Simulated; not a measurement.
# Run report: AlN, single-point calculation

System: AlN (P6₃mc, 4 atoms in the cell).
Method: DFT PBE, scalar-relativistic, plane waves, PAW, no spin polarisation.

The structure derives from a Materials Project entry. It belongs to a series of runs on one base structure; here: band edges sought over the zone.

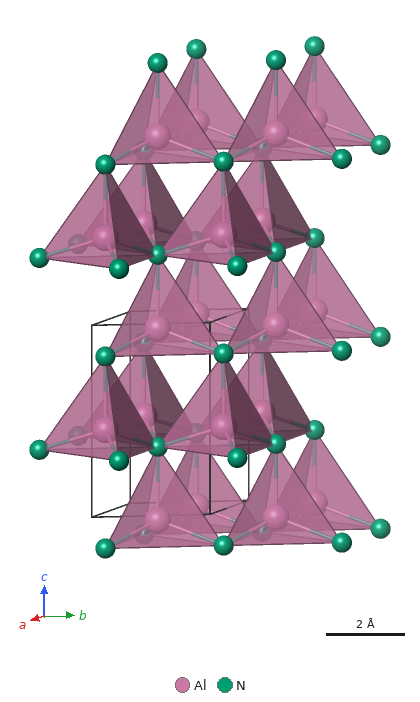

*The structure as given in the input (polyhedral view of the cell of the calculation, repeated 2 × 2 × 2, seen slightly off an axis; polyhedra are completed across the faces of the cell).*

**Key numbers**

- outcome: converged
- space group (tolerance 0.01 Å): P6₃mc (186)
- electrons treated: 16
- free energy: −1848.5080 eV
- Fermi energy: 8.960 eV
- gap on the k-point mesh: 4.03 eV
- gap on the band path: 4.03 eV
- pressure: 0.01 GPa
- largest force (length of the vector): under 0.001 eV/Å
- hardware: 4 threads of AMD EPYC (Zen 5), 32 GiB of memory available, shared host
- wall time: 0.76 s (CPU time 2.4 s)
- peak memory: 0.4 GiB

**Input**
```yaml
crystal:
  lattice:
    - [3.1302084203, 0.0, 0.0]
    - [-1.5651042102, 2.7108400111, 0.0]
    - [0.0, 0.0, 5.0180433215]
  atoms:
    - { symbol: Al, position: [0.6666666667, 0.3333333333, 0.4992342258] }
    - { symbol: Al, position: [0.3333333333, 0.6666666667, 0.9992342258] }
    - { symbol: "N", position: [0.6666666667, 0.3333333333, 0.8807657742] }
    - { symbol: "N", position: [0.3333333333, 0.6666666667, 0.3807657742] }
basis:
  ecutwfc: 420
  xc_grid: 2
kpoints:
  mp_grid: { grid: [12, 12, 6] }
  band_path: { path: [VBM, CBM], npoints: 2 }
hamiltonian:
  xc: pbe
scf:
  occupations: { method: gaussian, width: 0.01 }
output:
  forces: true
  stress: true
  eigenvalues: true
```

Launched with:
```bash
dft run input.yaml --threads 4 --pin off --max-ram 8192MiB --backend cpu --events-out ev --progress --plain --runs-dir out
```

**What the program printed**
```
Engine: dft, x86_64-unknown-linux-gnu
Pseudopotentials: kind: paw
Pseudopotential: Al, paw, valence charge 3, recommended cutoff 420 eV (normal), Al.paw
Pseudopotential: N, paw, valence charge 5, recommended cutoff 420 eV (normal), N.paw
Functional definition: PBE
  parameter kappa = 0.804
  parameter beta = 0.06672455060314922
  exchange = pbe_x(kappa = kappa, mu = beta*pi^2/3)
  correlation = pbe_c(beta = beta)
Crystal: 4 atoms, lattice volume = 42.581 Å³
Basis set: ecut = 420 eV, 833 PW (Γ), exchange–correlation on 48×48×72 points (8 copies of the dense FFT grid, shifted against one another)
Bands: 12, of which v1, the nominal top of the filled ones, is band 8 counted from 1 (7 counted from 0)
Symmetry: 12 space group operations
Space group: P63mc (ITA 186), of the structure as read, at distance tolerance 3.5e-5 Å
k-points: 76 of 864 (time reversal used)
Non-local potential: Al, projectors of the file, l = 0: 2, l = 1: 2, l = 2: 1
Non-local potential: N, projectors of the file, l = 0: 2, l = 1: 2, l = 2: 1
PAW form: soft (Blöchl's): semilocal exchange-correlation on the pseudo side does not see the compensation charge
PAW one-centre angular grid: Al, 110 points (default); XC on 64 Gauss nodes
PAW one-centre angular grid: N, 110 points (default); XC on 64 Gauss nodes
Initial density: superposition of atomic densities (neutral atoms: chi_scale 0, normalization atom), corrected by the library's trained network
Initial wavefunctions: pseudopotential atomic-orbital guess
Functional: x = pbe(κ = 0.804, μ = 0.2195149727645171), c = pbe(β = 0.06672455060314922)
SCF iter   1: F=—  HF=-1848.507859 eV  |F-HF|=—  |Δ(HF+E_count)|=         —  Δρ=8.19e-4  dr2=1.36e-4  ethr=1.77e-3  ⟨swp⟩=6.4  Hψ=6227  notcnv=0
preconditioner: auto → none  [insulator: Δε(μ)=4.031 eV  Ē_g=12.984 eV  σ=0.010 eV  W_gap=1.00  n_scr=2 (ndim 8)  ℏωp=22.8 eV  f_vac=0.000  D(μ)=0.00/eV (n_scr^D=0)  ε∞_Penn≈4.1]
SCF iter   2: F=—  HF=-1848.508142 eV  |F-HF|=—  |Δ(HF+E_count)|=   2.83e-4  Δρ=3.93e-4  dr2=1.94e-5  ethr=8.48e-7  ⟨swp⟩=2.4  Hψ=2355  notcnv=0
SCF iter   3: F=—  HF=-1848.507984 eV  |F-HF|=—  |Δ(HF+E_count)|=   1.58e-4  Δρ=7.50e-5  dr2=1.10e-6  ethr=1.21e-7  ⟨swp⟩=2.1  Hψ=1520  notcnv=0
iter 4 did not close the SCF: its close was put off for the readings that it lacked (scf_convergence_deferred on its scf_iter line)
SCF iter   4: F=-1848.507986 eV  HF=-1848.507986 eV  |F-HF|=1.35e-8  |Δ(HF+E_count)|=   2.77e-6  Δρ=9.19e-6  dr2=1.62e-8  ethr=6.86e-9  ⟨swp⟩=2.0  Hψ=1512  notcnv=0
iter 5 did not close the SCF: its close was put off for the readings that it lacked (scf_convergence_deferred on its scf_iter line)
SCF iter   5: F=-1848.507986 eV  HF=-1848.507986 eV  |F-HF|=3.48e-10  |Δ(HF+E_count)|=   1.58e-8  Δρ=1.91e-6  dr2=6.65e-10  ethr=1.01e-10  ⟨swp⟩=2.4  Hψ=1510  notcnv=0
SCF iter   6: F=-1848.507986 eV  HF=-1848.507986 eV  |F-HF|=7.50e-12  |Δ(HF+E_count)|=  1.48e-10  Δρ=2.93e-7  dr2=1.50e-11  ethr=4.16e-12  ⟨swp⟩=1.0  Hψ=2624  notcnv=0
SCF 1 converged in 6 iterations: F = -1848.507986 eV  dr2 = 1.50e-11
  greatest PAW one-centre occupation: 0.787 electrons in one spin orbital (limit 2), on the N atom at site 3 (counted from 0), in its partial waves of l = 0
```

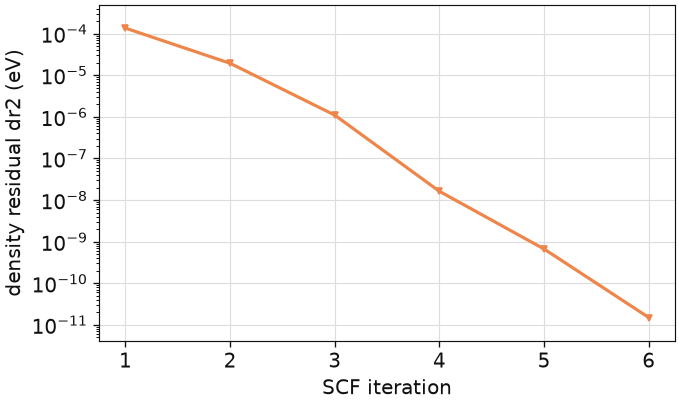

*Convergence of the self-consistent field: density residual dr2 against the SCF iteration.*

The residual falls at every step.

```
NSCF: frozen V_eff on 28 k-points
NSCF: frozen V_eff on 28 k-points
NSCF: frozen V_eff on 28 k-points
NSCF: frozen V_eff on 27 k-points
NSCF: frozen V_eff on 4 k-points
NSCF: frozen V_eff on 3 k-points
NSCF: frozen V_eff on 3 k-points
NSCF: frozen V_eff on 3 k-points
NSCF: frozen V_eff on 3 k-points
NSCF: frozen V_eff on 3 k-points
SCF converged after 6 iterations
Free energy (F): -1848.507986 eV
Harris-Foulkes:  -1848.507986 eV  (|F-HF|=7.50e-12)
Internal energy: -1848.507986 eV  (E = F + TS)
E sigma→0 (E₀):  -1848.507986 eV
Fermi energy:    8.960179 eV
--- Per-component energies (eV) ---
  E_band       = 27.853875
  E_kinetic    = 317.319662
  E_local      = -451.606827  (includes V_loc(G=0)·N_el)
  E_nonlocal   = 110.505697
  E_hartree    = 156.641351
  E_xc         = -203.249735
  E_vxc        = -215.379587  (∫ρ·V_xc dr)
  E_paw        = -1190.067255  (= ΣΔE_a)
  E_vpaw       = -46.267936  (= ΣTr[D̂ρ^β])
  E_aug_tail   = 0.000195  (compensation charges beyond the density's cutoff)
  E_ewald      = -588.051075
  E_smearing   = -0.000000  (= −TS)
  E_closure    = -0.000000  (closes the sum)
  Σ components = -1848.507986   (vs F -1848.507986, Δ=0.00e0)
--- Forces (eV/Å), atoms counted from 1 ---
  atom   1  Al     0.00000000     0.00000000    -0.00043980
  atom   2  Al    -0.00000000    -0.00000000    -0.00043980
  atom   3  N      0.00000000    -0.00000000     0.00042697
  atom   4  N     -0.00000000     0.00000000     0.00042697
  max |Σ_I F_I| component: 2.57e-5 eV/Å
--- Stress (GPa, compression-positive) ---
        0.006069       0.000000       0.000000
        0.000000       0.006069      -0.000000
        0.000000      -0.000000       0.007098
  P = ⅓ Tr σ = 0.0064 GPa (0.064 kbar)
--- Band table (eV; the first three rows and the last of 76) ---
  k-point 0: bands = ["-8.1119", "-6.0341", "1.0472", "6.1012", "6.1012", "6.7406", "6.7406", "6.9432", "10.9772", "13.4568", "17.3962", "17.9790"]
  k-point 1: bands = ["-8.0082", "-6.2329", "1.4071", "6.1415", "6.1415", "6.3401", "6.6957", "6.6957", "11.4787", "13.5215", "17.2233", "17.9492"]
  k-point 2: bands = ["-7.7082", "-6.7080", "2.3553", "5.0611", "6.2542", "6.2542", "6.5740", "6.5740", "12.4379", "13.5765", "16.9487", "17.9333"]
  k-point 75: bands = ["-5.6435", "-5.6435", "2.1738", "2.1738", "3.1646", "3.1646", "6.1570", "6.1570", "14.2969", "14.2969", "14.6572", "14.6572"]
```
